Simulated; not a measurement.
# Infrared spectrum of PbSe from first principles

Clausthalite (PbSe, space group Fm3̄m, No. 225), a = 6.178 Å. Zone-centre modes computed with r²SCAN from displaced atoms in supercells that cover a 6 × 6 × 6 mesh of wavevectors (a plane-wave cutoff of 500 eV and 6 × 6 × 6 k-points for the unit cell), at the computed lattice constants. Each line is drawn with a width of 4 cm⁻¹, chosen for the plot; the lines are those of transverse modes, and the longitudinal ones of polar modes lie higher.

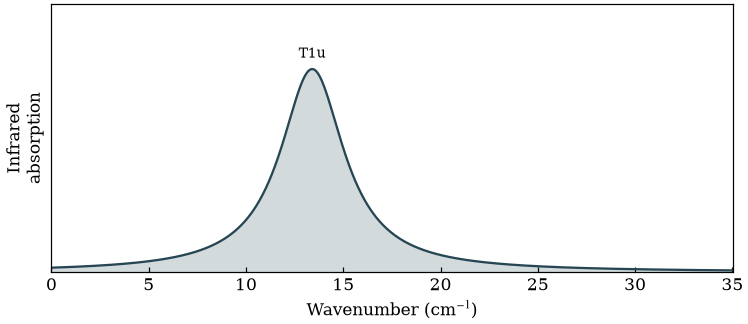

With two atoms in the primitive cell there are 3 optical modes. The two transverse ones lie at 13.4 cm⁻¹; the longitudinal one is lifted by its electric field.

The lowest polar modes of PbSe at the zone centre depend strongly on volume, functional and k-points, so their values here are no measure of the real ones.

Run time: 2.7 min on 1 × NVIDIA GB200 with 18 threads of Arm Neoverse V2, shared host (finite-displacement phonons and thermal conductivity, r2SCAN, PbSe, 2 atoms in the unit cell, k-mesh 6×6×6, cutoff 500 eV, q-mesh 6×6×6, third-order supercell 3×3×3, dense mesh 17×17×17).
